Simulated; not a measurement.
# HfZrTe4: a closer look at a trial structure

This session takes a relaxed cell of HfZrTe4 and sets out to see whether it has a gap, which orbitals make up the states near it and how charge is shared, tighten the relaxation, compute its phonons and repeat the electronic structure at other levels of theory.

Program: an electronic-structure code. Level of theory: DFT PBE, scalar-relativistic, plane waves, PAW, unless a step names another level. These are calculated values, not measurements.

2 further runs of the same task are left out: 1 for a known fault of the program, 1 that didn't finish.

## Step 1: Starting point

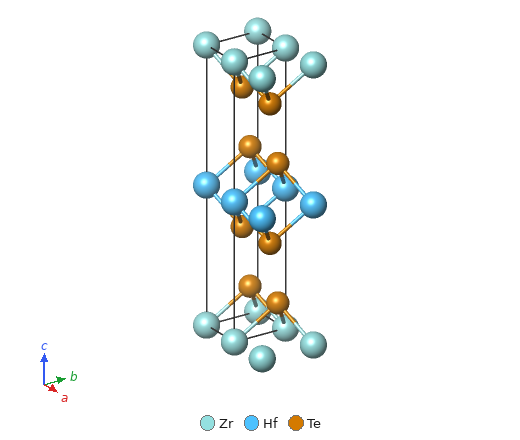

The starting structure, seen slightly off an axis (zirconium light teal, hafnium blue, tellurium orange). 2×1×1 cells are drawn. Atoms on the faces are drawn again on the opposite ones.

As a file:

```xyz
6
Lattice="3.9725 0.0000 0.0000 -1.9863 3.4403 0.0000 0.0000 0.0000 14.2523" Properties=species:S:1:pos:R:3 pbc="T T T"
Zr    0.0000    0.0000    0.0000
Hf    0.0000    0.0000    7.1261
Te    0.0000    2.2935    1.8012
Te    0.0000    2.2935    8.8999
Te    1.9863    1.1468    5.3523
Te    1.9863    1.1468   12.4511
```

It is the end of an earlier relaxation with the same method, from a generated guess; it is a trial structure. At a tolerance of 0.05 Å it has space group P-3m1 (No. 164); it has 32.46 Å³/atom, an uncorrected energy of -0.86 eV/atom over the elements.

## Step 2: Bands, states and charges

input.yaml reads:

```yaml
crystal:
  lattice:
    - [3.9725304612, 0.0, 0.0]
    - [-1.9862652306, 3.4403122967, 0.0]
    - [0.0, 0.0, 14.2522899355]
  atoms:
    - { symbol: Zr, position: [0.0, 0.0, 0.0] }
    - { symbol: Hf, position: [0.0, 0.0, 0.5] }
    - { symbol: Te, position: [0.3333333333, 0.6666666667, 0.1263789175] }
    - { symbol: Te, position: [0.3333333333, 0.6666666667, 0.6244573309] }
    - { symbol: Te, position: [0.6666666667, 0.3333333333, 0.3755426691] }
    - { symbol: Te, position: [0.6666666667, 0.3333333333, 0.8736210825] }
basis:
  ecutwfc: 420
kpoints:
  mp_grid: { grid: [12, 12, 4] }
  band_path:
    path:
      - [[0.0, 0.0, 0.0], [0.5, 0.0, 0.0], [0.33333333, 0.33333333, 0.0], [0.0, 0.0, 0.0], [0.0, 0.0, 0.5], [0.5, 0.0, 0.5], [0.33333333, 0.33333333, 0.5], [0.0, 0.0, 0.5]]
      - [[0.5, 0.0, 0.5], [0.5, 0.0, 0.0]]
      - [[0.33333333, 0.33333333, 0.5], [0.33333333, 0.33333333, 0.0]]
    npoints: 14
hamiltonian:
  xc: pbe
scf:
  occupations: { method: gaussian, width: 0.1 }
  n_extra_bands: 15
output:
  forces: true
  stress: true
  eigenvalues: true
  populations: true
  dos: { projected: true, de: 0.02, nscf_kmesh: { grid: [15, 15, 5] } }
  bader: true
  write_density: true
  write_potential: true
  elf: true
  volumetric_format: npy
```

The run is started by

```bash
$ dft run input.yaml --threads 1 --pin off --max-ram 2560MiB --backend cpu --events-out ev --progress --plain --runs-dir out
```

What it wrote:

```text
Warning: RAYON_NUM_THREADS=1 ignored (pool sized by the plan → 1); use --threads N
scf.n_extra_bands = 15 over 51 filled bands (N_el = 102.0): the run solves 66 bands
Engine: dft, x86_64-unknown-linux-gnu
Pseudopotentials: kind: paw
Pseudopotential: Zr, paw, valence charge 12, recommended cutoff 420 eV (normal), Zr.paw
Pseudopotential: Hf, paw, valence charge 26, recommended cutoff 420 eV (normal), Hf.paw
Pseudopotential: Te, paw, valence charge 16, recommended cutoff 420 eV (normal), Te.paw
Functional definition: PBE
  parameter kappa = 0.804
  parameter beta = 0.06672455060314922
  exchange = pbe_x(kappa = kappa, mu = beta*pi^2/3)
  correlation = pbe_c(beta = beta)
Crystal: 6 atoms, lattice volume = 194.782 Å³
Basis set: ecut = 420 eV, 3863 PW (Γ), exchange–correlation on 54×54×192 points (8 copies of the dense FFT grid, shifted against one another)
Bands: 66, of which v1, the nominal top of the filled ones, is band 51 counted from 1 (50 counted from 0)
Symmetry: 12 space group operations
Space group: P-3m1 (ITA 164), of the structure as read, at distance tolerance 5.8e-5 Å
k-points: 69 of 576
Non-local potential: Zr, projectors of the file, l = 0: 3, l = 1: 2, l = 2: 2, l = 3: 2
Non-local potential: Hf, projectors of the file, l = 0: 3, l = 1: 2, l = 2: 2, l = 3: 3
Non-local potential: Te, projectors of the file, l = 0: 2, l = 1: 2, l = 2: 2, l = 3: 2
PAW form: soft (Blöchl's): semilocal exchange-correlation on the pseudo side does not see the compensation charge
PAW one-centre angular grid: Zr, 590 points (default); XC on 64 Gauss nodes
PAW one-centre angular grid: Hf, 590 points (default); XC on 64 Gauss nodes
PAW one-centre angular grid: Te, 590 points (default); XC on 64 Gauss nodes
Initial density: superposition of atomic densities (neutral atoms: chi_scale 0, normalization atom), corrected by the library's trained network
Initial wavefunctions: pseudopotential atomic-orbital guess
Functional: x = pbe(κ = 0.804, μ = 0.2195149727645171), c = pbe(β = 0.06672455060314922)
SCF iter   1: F=—  HF=-47830.189640 eV  |F-HF|=—  |Δ(HF+E_count)|=         —  Δρ=1.40e-3  dr2=4.26e-3  ethr=1.77e-3  ⟨swp⟩=6.2  Hψ=16995  notcnv=0  defer=59
preconditioner: auto → LDOS  [metal: Δε(μ)=0.002 eV  Ē_g=10.616 eV  σ=0.100 eV  W_gap=0.01  n_scr=52 (ndim 8)  ℏωp=18.0 eV  f_vac=0.081  D(μ)=1.74/eV (n_scr^D=4)  β→1.0]
SCF iter   2: F=—  HF=-47830.192082 eV  |F-HF|=—  |Δ(HF+E_count)|=   2.44e-3  Δρ=7.32e-4  dr2=5.67e-3  ethr=4.18e-6  ⟨swp⟩=2.8  Hψ=8863  notcnv=0  defer=84
SCF iter   3: F=—  HF=-47830.191448 eV  |F-HF|=—  |Δ(HF+E_count)|=   6.34e-4  Δρ=4.09e-4  dr2=1.66e-3  ethr=4.18e-6  ⟨swp⟩=2.0  Hψ=7096  notcnv=0  defer=84
SCF iter   4: F=—  HF=-47830.191203 eV  |F-HF|=—  |Δ(HF+E_count)|=   2.45e-4  Δρ=1.10e-4  dr2=1.39e-4  ethr=1.63e-6  ⟨swp⟩=2.0  Hψ=4796  notcnv=0  defer=84
SCF iter   5: F=—  HF=-47830.191179 eV  |F-HF|=—  |Δ(HF+E_count)|=   2.35e-5  Δρ=2.77e-5  dr2=8.77e-6  ethr=1.36e-7  ⟨swp⟩=2.0  Hψ=4780  notcnv=0  defer=84
SCF iter   6: F=—  HF=-47830.191153 eV  |F-HF|=—  |Δ(HF+E_count)|=   2.64e-5  Δρ=6.18e-6  dr2=2.42e-7  ethr=8.60e-9  ⟨swp⟩=2.0  Hψ=4789  notcnv=0  defer=84
SCF iter   7: F=-47830.191153 eV  HF=-47830.191153 eV  |F-HF|=1.38e-10  |Δ(HF+E_count)|=   2.02e-9  Δρ=1.30e-6  dr2=2.83e-9  ethr=9.80e-11  ⟨swp⟩=15.2  Hψ=31195  notcnv=0
SCF 1 converged in 7 iterations: F = -47830.191153 eV  dr2 = 2.83e-9
NSCF: frozen V_eff on 129 k-points
NSCF: frozen V_eff on 119 k-points
SCF converged after 7 iterations
Free energy (F): -47830.191153 eV
Harris-Foulkes:  -47830.191153 eV  (|F-HF|=1.38e-10)
Internal energy: -47830.182511 eV  (E = F + TS)
E sigma→0 (E₀):  -47830.186832 eV
Entropy (-TS):   -0.008642 eV (-1.440 meV/atom)
Fermi energy:    9.476631 eV
--- Per-component energies (eV) ---
  E_band       = -1392.505974
  E_kinetic    = 1472.943161
  E_local      = -15934.361058  (includes V_loc(G=0)·N_el)
  E_nonlocal   = -2405.380207
  E_hartree    = 8260.831766
  E_xc         = -957.363518
  E_vxc        = -871.706973  (∫ρ·V_xc dr)
  E_paw        = -28530.508175  (= ΣΔE_a)
  E_vpaw       = -175.667913  (= ΣTr[D̂ρ^β])
  E_aug_tail   = -0.000784  (compensation charges beyond the density's cutoff)
  E_ewald      = -9736.343697
  E_smearing   = -0.008642  (= −TS)
  E_closure    = -0.000000  (closes the sum)
  Σ components = -47830.191153   (vs F -47830.191153, Δ=0.00e0)
--- Forces (eV/Å), atoms counted from 1 ---
  atom   1  Zr    -0.00000000     0.00000000     0.00000000
  atom   2  Hf     0.00000000     0.00000000     0.00000000
  atom   3  Te    -0.00000000    -0.00000000     0.00359409
  atom   4  Te     0.00000000    -0.00000000     0.00293682
  atom   5  Te     0.00000000     0.00000000    -0.00293682
  atom   6  Te     0.00000000     0.00000000    -0.00359409
  max |Σ_I F_I| component: 8.67e-19 eV/Å
--- Stress (GPa, compression-positive) ---
        0.014897       0.000000       0.000000
        0.000000       0.014897      -0.000000
        0.000000       0.000000       0.031159
  P = ⅓ Tr σ = 0.0203 GPa (0.203 kbar)
--- Band table (eV; the first three rows and the last of 69) ---
  k-point 0: bands = ["-53.4673", "-40.1590", "-26.8903", "-26.8903", "-26.8869", "-26.8869", "-26.8712", "-26.8712", "-26.8704", "-26.8704", "-26.8623", "-26.8618", "-26.8200", "-26.8200", "-26.8186", "-26.8186", "-26.8006", "-26.8006", "-26.7999", "-26.7999", "-26.7898", "-26.7892", "-22.0715", "-22.0692", "-22.0692", "-18.1642", "-18.1312", "-18.1312", "-3.4628", "-3.4403", "-3.4390", "-3.4262", "-3.4262", "-3.4206", "-3.4206", "-2.4838", "-2.0917", "-1.5744", "-1.2384", "4.6823", "5.7467", "7.2537", "7.4328", "7.4328", "7.5320", "7.5320", "9.2069", "9.7620", "9.7620", "9.9280", "9.9280", "10.1832", "10.2004", "10.2004", "10.4063", "10.4063", "10.7603", "13.1856", "13.1856", "13.6205", "13.6205", "13.8255", "14.0127", "14.2874", "15.6014", "16.8578"]
  k-point 1: bands = ["-53.4673", "-40.1590", "-26.8903", "-26.8903", "-26.8869", "-26.8869", "-26.8712", "-26.8712", "-26.8704", "-26.8704", "-26.8623", "-26.8618", "-26.8200", "-26.8200", "-26.8186", "-26.8186", "-26.8006", "-26.8006", "-26.7999", "-26.7999", "-26.7898", "-26.7892", "-22.0715", "-22.0692", "-22.0692", "-18.1642", "-18.1312", "-18.1312", "-3.4628", "-3.4403", "-3.4390", "-3.4262", "-3.4262", "-3.4206", "-3.4206", "-2.4762", "-2.1179", "-1.5211", "-1.2744", "4.7717", "5.5368", "7.4341", "7.4341", "7.5304", "7.5304", "7.5651", "8.8547", "9.7758", "9.7758", "9.9130", "9.9130", "10.2006", "10.2006", "10.3648", "10.4063", "10.4063", "10.7273", "13.2096", "13.2096", "13.5934", "13.5934", "13.9715", "14.0788", "14.2662", "15.2938", "16.8659"]
  k-point 2: bands = ["-53.4673", "-40.1590", "-26.8903", "-26.8903", "-26.8869", "-26.8869", "-26.8712", "-26.8712", "-26.8704", "-26.8704", "-26.8623", "-26.8618", "-26.8200", "-26.8200", "-26.8186", "-26.8186", "-26.8006", "-26.8006", "-26.7999", "-26.7999", "-26.7898", "-26.7892", "-22.0715", "-22.0692", "-22.0692", "-18.1642", "-18.1312", "-18.1312", "-3.4628", "-3.4403", "-3.4390", "-3.4262", "-3.4262", "-3.4206", "-3.4206", "-2.4678", "-2.1428", "-1.4457", "-1.3346", "4.9202", "5.2933", "7.4355", "7.4355", "7.5287", "7.5287", "8.1854", "8.2131", "9.7936", "9.7936", "9.8940", "9.8940", "10.2007", "10.2007", "10.4063", "10.4063", "10.5425", "10.6528", "13.2374", "13.2374", "13.5626", "13.5626", "14.0403", "14.1827", "14.4719", "14.8115", "16.8741"]
  k-point 68: bands = ["-53.4656", "-40.1528", "-26.8897", "-26.8863", "-26.8863", "-26.8849", "-26.8718", "-26.8718", "-26.8709", "-26.8703", "-26.8593", "-26.8593", "-26.8186", "-26.8167", "-26.8167", "-26.8155", "-26.8012", "-26.8012", "-26.8003", "-26.8001", "-26.7868", "-26.7868", "-22.1165", "-22.1165", "-22.0485", "-18.2034", "-18.2034", "-18.1315", "-3.4527", "-3.4504", "-3.4278", "-3.4278", "-3.4271", "-3.4271", "-3.4205", "-0.9591", "-0.9591", "-0.8256", "-0.8256", "5.2651", "5.8198", "5.8198", "5.8653", "6.0053", "6.0053", "6.9804", "7.1705", "7.2973", "7.2973", "7.3633", "7.3633", "10.9869", "11.0152", "11.2424", "11.2424", "11.5034", "11.5034", "12.9935", "12.9935", "13.3240", "13.3240", "14.0399", "14.4972", "16.1745", "16.1745", "16.2700"]
--- Löwdin populations: 6 sites ---
  site symbol       q [e]
     0     Zr     11.5472
     1     Hf     25.5623
     2     Te     16.1591
     3     Te     16.1316
     4     Te     16.1316
     5     Te     16.1591
  spilling = 0.003030 (of n_electrons = 102.000000)
--- Bader charges: 6 sites ---
  site symbol  charge [e]  shift [e]
     0     Zr      1.6215     0.0001
     1     Hf      1.6886     0.0003
     2     Te     -0.8161     0.0000
     3     Te     -0.8389     0.0001
     4     Te     -0.8389     0.0001
     5     Te     -0.8161     0.0000
  estimated error of the sums over rays = 8.4e-4 e
```

Wall time 2.9 min (1 thread of Intel Xeon Platinum 8375C at 2.90GHz (Ice Lake), shared host); peak memory 1.3 GiB.

By site:

```
atom  Löwdin electrons  Bader charge (e)  Bader volume (Å³)
 Zr1             11.55             +1.62               15.8
 Hf2             25.56             +1.69               15.7
 Te3             16.16             -0.82               41.0
 Te4             16.13             -0.84               40.6
 Te5             16.13             -0.84               40.6
 Te6             16.16             -0.82               41.0
```

The Löwdin counts miss 0.31 of the 102 electrons, which the atomic orbitals do not span, so they are no charges.

From bands.tsv, the levels nearest the Fermi level at the path's corners, in eV from the Fermi level:

| point | band 48 | band 49 | band 50 | band 51 | band 52 | band 53 | band 54 | band 55 |
| --- | --- | --- | --- | --- | --- | --- | --- | --- |
| Γ | 0.28 | 0.28 | 0.45 | 0.45 | 0.71 | 0.72 | 0.72 | 0.93 |
| M | -2.08 | -1.27 | -1.12 | -0.81 | -0.15 | 0.08 | 2.03 | 2.41 |
| K | -2.29 | -2.17 | -2.01 | -2.01 | 1.50 | 1.54 | 1.65 | 1.65 |
| Γ | 0.28 | 0.28 | 0.45 | 0.45 | 0.71 | 0.72 | 0.72 | 0.93 |
| A | 0.32 | 0.32 | 0.42 | 0.42 | 0.72 | 0.72 | 0.93 | 0.93 |
| L | -1.80 | -1.67 | -1.07 | -0.86 | -0.03 | 0.04 | 2.03 | 2.41 |
| H | -2.18 | -2.18 | -2.11 | -2.11 | 1.51 | 1.54 | 1.77 | 1.77 |
| A | 0.32 | 0.32 | 0.42 | 0.42 | 0.72 | 0.72 | 0.93 | 0.93 |
| L | -1.80 | -1.67 | -1.07 | -0.86 | -0.03 | 0.04 | 2.03 | 2.41 |
| M | -2.08 | -1.27 | -1.12 | -0.81 | -0.15 | 0.08 | 2.03 | 2.41 |
| H | -2.18 | -2.18 | -2.11 | -2.11 | 1.51 | 1.54 | 1.77 | 1.77 |
| K | -2.29 | -2.17 | -2.01 | -2.01 | 1.50 | 1.54 | 1.65 | 1.65 |

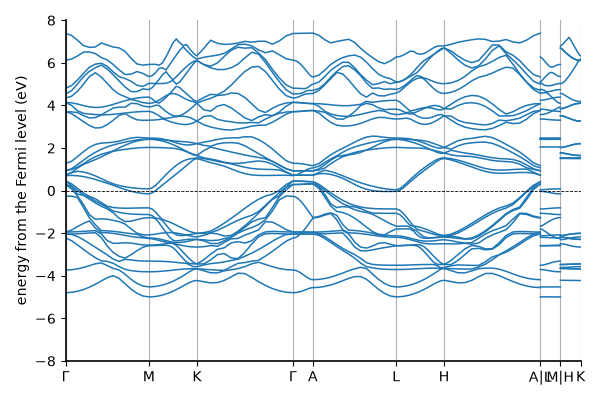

Bands along the path. Deeper bands lie below the window drawn.

Counts of states by energy window (eV from the Fermi level), total and by projection:

```csv
from,to,total,Zr 4d,Hf 5d,Te 5p
-5,-4,2.51,0.14,0.27,1.58
-4,-3,5.22,0.48,0.42,3.87
-3,-2,8.06,1.10,1.21,5.39
-2,-1,6.23,0.72,0.50,4.73
-1,0,1.93,0.24,0.16,1.46
0,1,3.27,1.30,1.13,0.67
1,2,4.54,1.96,1.32,1.08
2,3,4.67,1.56,2.09,0.65
3,4,5.90,1.50,1.29,1.94
4,5,3.27,0.27,0.63,0.81
```

The solved bands begin to run out at 5.8 eV, so nothing above is shown.

A further 78 or so states lie below the table's range.

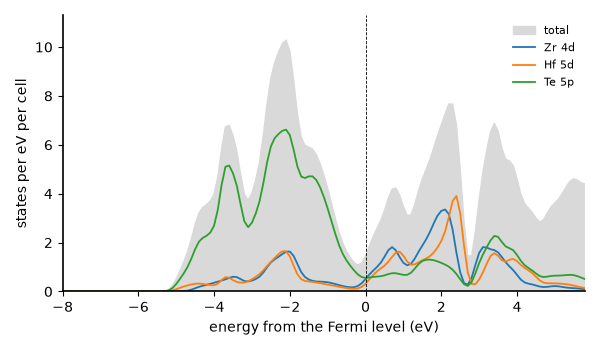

Total and projected density of states, smoothed over about 0.40 eV.

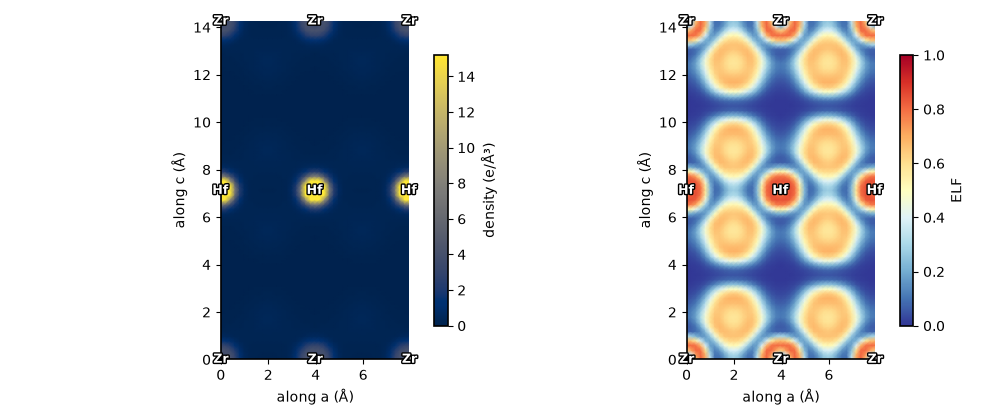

Density (left) and ELF (right) in a lattice plane of the grid's cell (edges 3.97 and 14.25 Å, at 0.000 of the third edge), which holds Zr and Hf. Only atoms in the plane are labelled; the density scale stops at 15.20 e/Å³. Both are smooth fields of the valence electrons: close to the nuclei they are not physical.

The highest ELF values outside the cores: 0.79 beside Te, off the lines to its neighbours, 1.4 Å from Te; 0.72 on the Te–Hf line, 1.3 Å from Te; 0.71 on the Te–Zr line, 1.3 Å from Te.

[end of part 1 of 3]
